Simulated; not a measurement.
# HfTe2 (model structure) sheet: optical absorption, part 2 of 2

A sheet has no bulk dielectric constant, so the results for HfTe2 (model structure) are given per area. The cell was made here by substitution or stacking, whether or not such a phase is known.

DFT, PBE, plane-wave PAW, default files, scalar-relativistic, independent-particle optical response without local fields.

So far: Set-up; Relaxation.

## 3. Ground state and bands

First the ground state: is it a metal or has it a gap?

This step: DFT, PBE, plane-wave PAW, default files, scalar-relativistic, ground state.

The cell differs from the one that the last finished run ended in (c 30.842 → 18.540 Å).

Input file input.yaml:

```yaml
crystal:
  lattice:
    - [3.9757471343, -2.9e-09, 0.0]
    - [1.9878735697, 3.4430980158, 0.0]
    - [0.0, 0.0, 18.54]
  atoms:
    - { symbol: Hf, position: [0.3333333333, 0.3333333333, 0.5] }
    - { symbol: Te, position: [0.0, 0.0, 0.595579289] }
    - { symbol: Te, position: [0.6666666667, 0.6666666667, 0.404420711] }
kpoints:
  mp_grid: { grid: [8, 8, 1] }
  band_path:
    path:
      - [0.0, 0.0, 0.0]
      - [0.0, -0.5, 0.0]
      - [0.33333333, -0.33333333, 0.0]
      - [0.0, 0.0, 0.0]
    npoints: 20
scf:
  occupations: { method: fermi_dirac, width: 0.05 }
  n_extra_bands: 7
hamiltonian:
  xc: pbe
  pseudopotentials: { kind: paw }
output:
  forces: true
  stress: true
  populations: true
  write_bands: true
```

Launch:

```console
dft run input.yaml --threads 4 --pin off --max-ram 8192MiB --backend cpu --events-out ev --progress --plain --runs-dir out
```

Numbers of over 12 decimals in the logs are rounded to 6 here.

The log of the run:

```text
[...]
Crystal: 3 atoms, lattice volume = 253.792 Å³
Basis set: ecut = 420 eV, 5029 PW (Γ), exchange–correlation on 54×54×250 points (8 copies of the dense FFT grid, shifted against one another)
Bands: 36, of which v1, the nominal top of the filled ones, is band 29 counted from 1 (28 counted from 0)
Symmetry: 12 space group operations
[...]
k-points: 10 of 64
[...]
SCF iter   1: F=—  HF=-29683.736150 eV  |F-HF|=—  |Δ(HF+E_count)|=         —  Δρ=9.89e-4  dr2=1.12e-2  ethr=1.77e-3  ⟨swp⟩=8.8  Hψ=1641  notcnv=0
[...]
SCF iter   7: F=-29683.735724 eV  HF=-29683.735724 eV  |F-HF|=3.37e-9  |Δ(HF+E_count)|=   8.11e-8  Δρ=2.42e-6  dr2=4.05e-8  ethr=1.72e-10  ⟨swp⟩=11.5  Hψ=1590  notcnv=0
SCF 1 converged in 7 iterations: F = -29683.735724 eV  dr2 = 4.05e-8
[...]
NSCF: frozen V_eff on 61 k-points
SCF converged after 7 iterations
Free energy (F): -29683.735724 eV
[...]
Internal energy: -29683.728745 eV  (E = F + TS)
E sigma→0 (E₀):  -29683.732235 eV
Entropy (-TS):   -0.006978 eV (-2.326 meV/atom)
Fermi energy:    0.958653 eV
[...]
--- Forces (eV/Å), atoms counted from 1 ---
  atom   1  Hf    -0.00000000    -0.00000000     0.00000000
  atom   2  Te     0.00000000    -0.00000000    -0.00383528
  atom   3  Te    -0.00000000     0.00000000     0.00383528
  max |Σ_I F_I| component: 5.78e-19 eV/Å
--- Stress (GPa, compression-positive) ---
        0.022091      -0.000000       0.000000
        0.000000       0.022091      -0.000000
        0.000000      -0.000000      -0.008728
  P = ⅓ Tr σ = 0.0118 GPa (0.118 kbar)
--- Band table (eV; the first three rows and the last of 10) ---
  k-point 0: bands = [... 25 lower, -1.0827, -0.4433, 1.2892, 1.2892, 1.8803, 1.8803, 1.9610, 4.7223, ... 3 higher]
  k-point 1: bands = [... 25 lower, -1.0401, -0.1300, -0.0284, 0.6765, 1.7689, 2.4880, 2.5466, 4.3041, ... 3 higher]
  k-point 2: bands = [... 25 lower, -1.6508, -1.0136, -0.1503, 0.1108, 1.3597, 3.0044, 3.0176, 4.2277, ... 3 higher]
  k-point 9: bands = [... 25 lower, -2.2851, -1.5336, -1.2574, -1.1081, 2.2989, 3.0235, 3.2161, 4.4213, ... 3 higher]
--- Löwdin populations: 3 sites ---
  site symbol       q [e]
     0     Hf     25.5528
     1     Te     16.1405
     2     Te     16.1405
  spilling = 0.002866 (of n_electrons = 58.000000)
```

Wall time 4.1 s (4 threads of Arm Neoverse V2, shared host); peak memory 0.68 GiB; 15 s of CPU time.

The column dr2 measures how far the density is from self-consistency, as an energy; F and HF (Harris–Foulkes) agree once it is small.

This step gave:

| Property | Result |
| --- | --- |
| free energy | -29683.7357 eV |
| Fermi energy | 0.9587 eV |
| electrons | 58 |
| symmetry operations | 12 |
| gap on the path | 0 eV |

There are states at the Fermi level within the smearing, so the occupations stay smeared and the carriers get a Drude term.

Electronic bands along the path, in eV, zero at the Fermi level; # counts the bands kept:

```csv
point,#5,#6,#7,#8,#9,#10,#11,#12
Γ,-2.04,-1.40,0.33,0.33,0.92,0.92,1.00,3.76
M,-2.56,-2.18,-1.83,-1.06,0.01,2.40,2.45,3.53
K,-3.60,-2.49,-2.17,-2.17,1.53,2.06,2.06,3.79
Γ,-2.04,-1.40,0.33,0.33,0.92,0.92,1.00,3.76
```

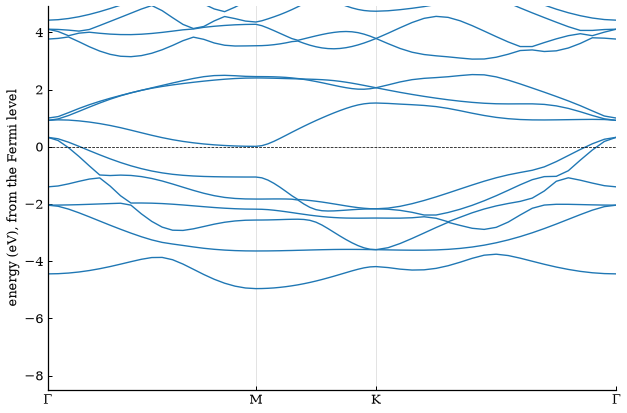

Electronic bands along the path.

## 4. Spectrum

The spectrum is a sum over vertical transitions between filled and empty bands at the fixed density, so many empty bands are needed.

This step: DFT, PBE, plane-wave PAW, default files, scalar-relativistic, independent-particle optical response without local fields.

input.yaml, the sections that differ from step 3:

```yaml
kpoints:
  mp_grid: { grid: [10, 10, 1] }
scf:
  occupations: { method: fermi_dirac, width: 0.1 }
output:
  optics:
    e_range: [0, 12]
    de: 0.05
    sigma: 0.15
    drude_damping: 0.1
    nscf_kmesh: { grid: [18, 18, 1] }
    bands: { spectra_wanted_up_to: 12 }
# crystal, hamiltonian: as in step 3
```

The log of the run:

```text
[...]
Crystal: 3 atoms, lattice volume = 253.792 Å³
Basis set: ecut = 420 eV, 5029 PW (Γ)
Bands: 35, of which v1, the nominal top of the filled ones, is band 29 counted from 1 (28 counted from 0)
Symmetry: 12 space group operations
[...]
k-points: 14 of 100
[...]
SCF iter   1: F=—  HF=-29683.746394 eV  |F-HF|=—  |Δ(HF+E_count)|=         —  Δρ=1.02e-3  dr2=1.06e-2  ethr=1.77e-3  ⟨swp⟩=7.9  Hψ=2143  notcnv=0
[...]
SCF iter  10: F=-29683.746005 eV  HF=-29683.746005 eV  |F-HF|=4.37e-11  |Δ(HF+E_count)|=  4.37e-11  Δρ=2.03e-8  dr2=1.77e-12  ethr=1.00e-12  ⟨swp⟩=4.5  Hψ=1317  notcnv=0
SCF 1 converged in 10 iterations: F = -29683.746005 eV  dr2 = 1.77e-12
[...]
WARN: output.optics: on 8 of the rows wanted, those up to 12.000 eV, the energy-loss function is not bounded in the bands left out, and is left empty along some axis. In full: what the bands over the 82 summed would add to eps1, eps2 and the energy-loss function is held between a lower and an upper bound (7 Lanczos steps). eps1, eps2 and their loss function (loss_summed_bands) are given on every row as the summed ban [...]
SCF converged after 10 iterations
Free energy (F): -29683.746005 eV
[...]
Internal energy: -29683.723073 eV  (E = F + TS)
E sigma→0 (E₀):  -29683.734539 eV
Entropy (-TS):   -0.022933 eV (-7.644 meV/atom)
Fermi energy:    0.937197 eV
[...]
--- Band table (eV; the first three rows and the last of 14) ---
  k-point 0: bands = [... 25 lower, -1.0833, -0.4452, 1.2867, 1.2867, 1.8828, 1.8828, 1.9639, 4.7209, ... 2 higher]
  k-point 1: bands = [... 25 lower, -1.0539, -0.1717, 0.2890, 0.8227, 1.8251, 2.3456, 2.4303, 4.4555, ... 2 higher]
  k-point 2: bands = [... 25 lower, -1.0839, -1.0093, -0.0462, 0.2917, 1.5409, 2.8443, 2.8454, 4.1085, ... 2 higher]
  k-point 13: bands = [... 25 lower, -2.4254, -1.5377, -1.2660, -1.1248, 2.4523, 2.8620, 3.2267, 4.3959, ... 2 higher]
```

It took 72 s on 4 threads; peak memory 1.5 GiB; 4.6 min of CPU time.

Numbers from this step:

| Quantity | Value |
| --- | --- |
| strongest absorbance peak | 4.275 eV |
| peak absorbance | 20.42 % |
| bands summed | 82 |
| spectra valid up to | 18.47 eV |
| program's estimate of the k-sum error in Im epsilon | 0.08 % |
| electrons in the f-sum | 27.61 |

The absorbance of the free sheet, E ∥ x or y has structure finer than the step of the table below, so its rows give means over 0.5 eV, whole bins alone (the curve runs from 0.3 to 12 eV). Peaks (eV: height): 1.25: 18.7, 4.25: 20.3, 5.30: 16.8, 5.85: 15.5, 7.15: 12.4.

The absorbance of the free sheet, E ∥ x or y by photon energy; means over each step:

```csv
photon energy (eV),"absorbance of the free sheet, E ∥ x or y (%)"
1.0,8.48
1.5,11.2
2.0,3.58
2.5,3.20
3.0,4.16
3.5,6.78
4.0,11.3
4.5,15.1
5.0,14.7
5.5,14.2
6.0,13.6
6.5,10.2
7.0,11.8
7.5,11.2
8.0,11.0
8.5,9.19
9.0,8.61
9.5,9.47
10.0,7.18
10.5,6.58
11.0,5.75
11.5,5.42
```

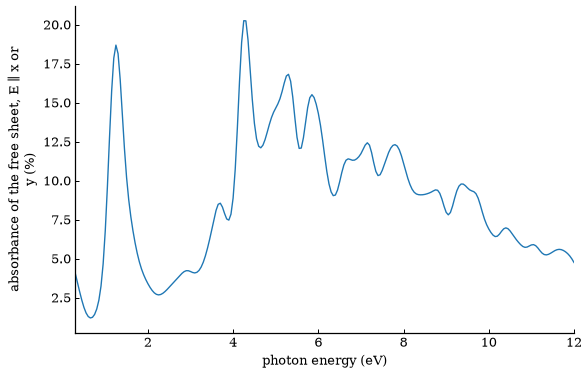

Absorbance of the free sheet, E ∥ x or y, plotted against photon energy.

The Im polarisability per area, E ∥ x or y has structure finer than the step of the table below, so its rows give means over 1 eV, whole bins alone (the curve runs from 0.3 to 12 eV). Peaks (eV: height): 1.2: 29.3, 4.2: 9.56.

Table of Im polarisability per area, E ∥ x or y by photon energy; means over each step:

```csv
photon energy (eV),"Im polarisability per area, E ∥ x or y (Å)"
1,13.2
2,3.95
3,2.37
4,5.48
5,5.29
6,3.76
7,2.88
8,2.37
9,1.74
10,1.31
11,0.880
```

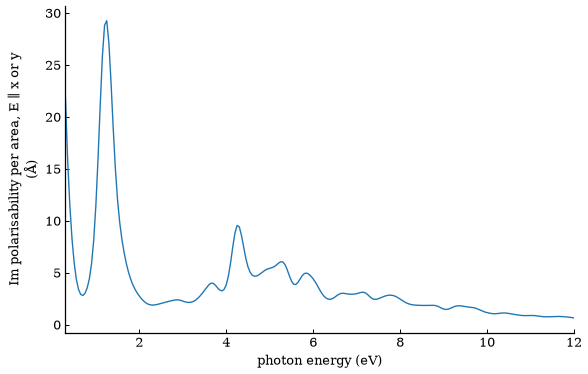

Im polarisability per area, E ∥ x or y, plotted against photon energy.

Table of Re polarisability per area, E ∥ x or y by photon energy:

```csv
photon energy (eV),"Re polarisability per area, E ∥ x or y (Å)"
1,19.0
2,-2.53
3,2.03
4,5.14
5,0.519
6,-2.11
7,-1.02
8,-1.84
9,-1.47
10,-1.62
11,-1.25
12,-1.20
```

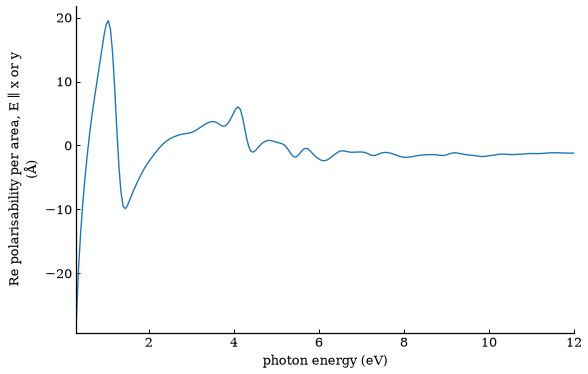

Re polarisability per area, E ∥ x or y, plotted against photon energy.

## 5. What came out

```yaml
gap_on_the_path: 0 eV
strongest_absorbance_peak: 4.27 eV
peak_absorbance: 20.4 %
```

At this level (PBE, independent particles) the HfTe2 sheet is metallic or nearly so and absorbs 2.7 % of green light at normal incidence. In the base run the highest peak of the absorbance, the carriers’ rise at the lowest energies apart, is 20.4 % of normally incident light, at 4.27 eV (E ∥ x, up to 12 eV). The carriers' damping of 0.1 eV is typed, not computed; it shapes the response at the lowest energies. Spin-orbit coupling is left out although heavy atoms are present. In the base run the cell is 18.5 Å high, and the in-plane polarisability is (ε − 1) times that height over 4π; a run in another cell uses its own height. The Fermi-Dirac width of 0.1 eV acts as an electron temperature of 1200 K in the carriers' term.

[Logs are printed without paths, hosts, clocks, repeated set-up lines and the standing remarks that a program may print on its own settings, such as how far it seeks lower states.]

[Hosts, paths, dates, database ids (printed as entryN), source tags and the programs' standing remarks are cut or masked in the printed files.]
